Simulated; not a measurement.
# Atoms in SnO

SnO in the orthorhombic space group Pmn2₁, with a = 3.308 Å, b = 5.629 Å and c = 3.694 Å. The picture shows the structure after relaxing cell and atoms with PBEsol with D4 dispersion.

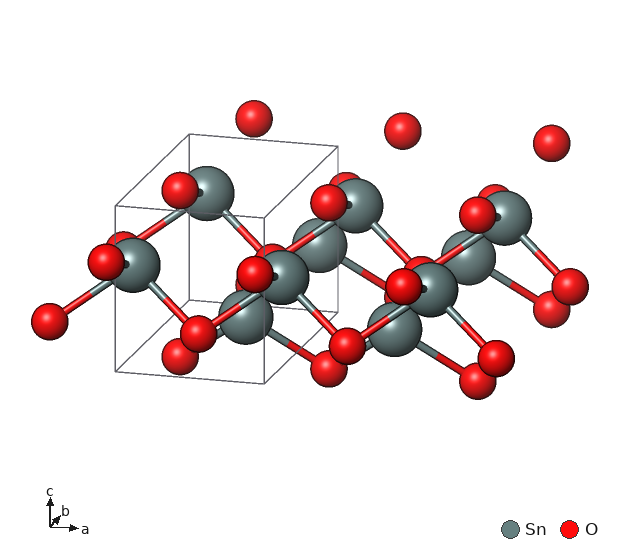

Thin lines mark the conventional cell. Atoms beyond the cell are drawn where they complete the neighbours of those inside.

Around each Sn lie three O, 2.13–2.15 Å away. Each O is bound to three Sn. The bonds drawn link the atoms into layers; none run from one layer to the next.

With 2 formula units in a cell of 68.8 Å³ the density is 6.50 g/cm³. The run says nothing on whether this crystal structure is the stable one.

Run time: 2.5 min on 4 threads of Arm Neoverse N1, shared host (cell relaxation, PBEsol+D4, SnO, 4 atoms, k-mesh 8×4×6, cutoff 420 eV).
